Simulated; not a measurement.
# How long are the bonds of InSb₀.₁₈₈As₀.₃₇₅P₀.₄₃₈?

A zinc-blende alloy, InSb₀.₁₈₈As₀.₃₇₅P₀.₄₃₈, in a cell of 32 atoms, relaxed to a mean lattice constant of 6.102 Å. Calculated with the r²SCAN functional (a plane-wave cutoff of 500 eV and 3 × 2 × 2 k-points). The mixed sites were filled with the most evenly mixed of several hundred random fillings, and cell and atoms were relaxed.

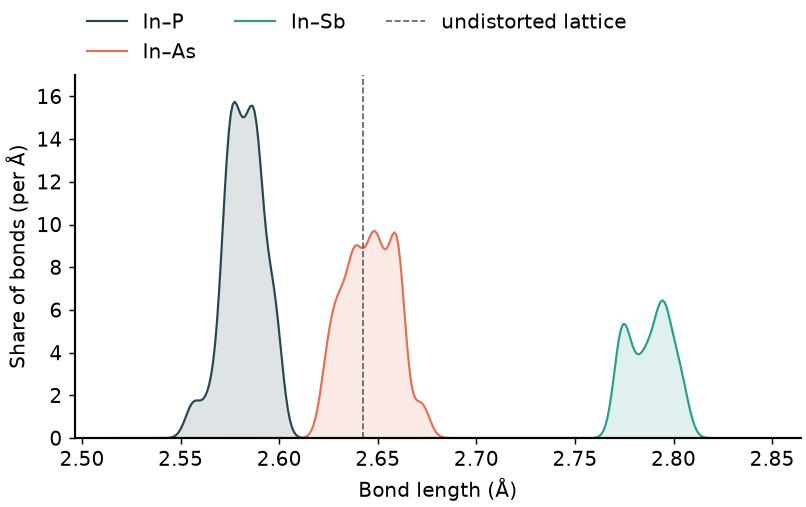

In–P bonds average 2.582 Å, In–As bonds 2.646 Å and In–Sb bonds 2.788 Å. On the undistorted lattice of this size all of them would measure 2.642 Å (dashed). Diffraction measures that mean lattice, while each kind of bond stays nearer to its own length. The curves are smoothed by 0.004 Å.

Measured cost: 2.9 min on 8 threads of Intel Xeon at 2.70GHz, shared host (cell relaxation, r2SCAN, In16Sb3As6P7, 32 atoms, k-mesh 3×2×2, cutoff 500 eV).
